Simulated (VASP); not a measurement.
# TiSb₂: crystal structure

TiSb₂ in the tetragonal space group I4/mcm; a = 6.747 Å and c = 5.815 Å. Cell and atoms were relaxed with optB88-vdW in VASP.

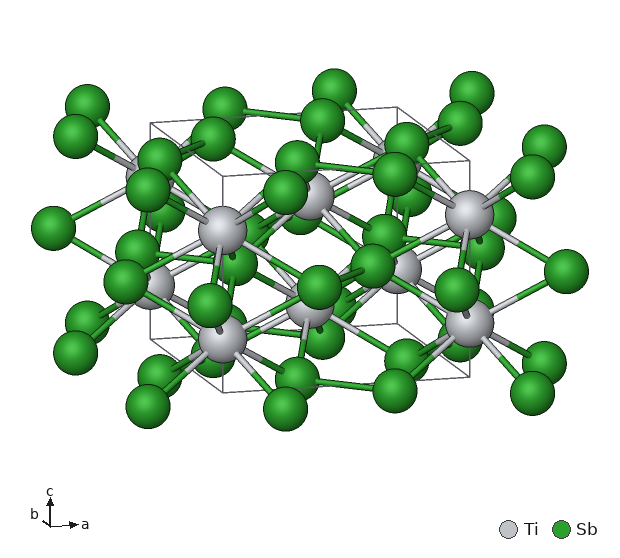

Thin lines mark the conventional cell. Atoms beyond the cell are drawn where they complete the neighbours of those inside.

## Exercises

1. How many Sb atoms surround each Ti, and how are they arranged?
2. And seen from Sb: to which atoms is it bound?

## Answers

1. Eight Sb, at the corners of a square antiprism, 2.94 Å away.
2. To one Sb and four Ti.

Measured cost: 11 min on 4 MPI ranks of AMD EPYC 7R43 (Zen 3), shared host (VASP, cell relaxation, optB88-vdW, TiSb2, 6 atoms, k-mesh 6×6×6, cutoff 520 eV).
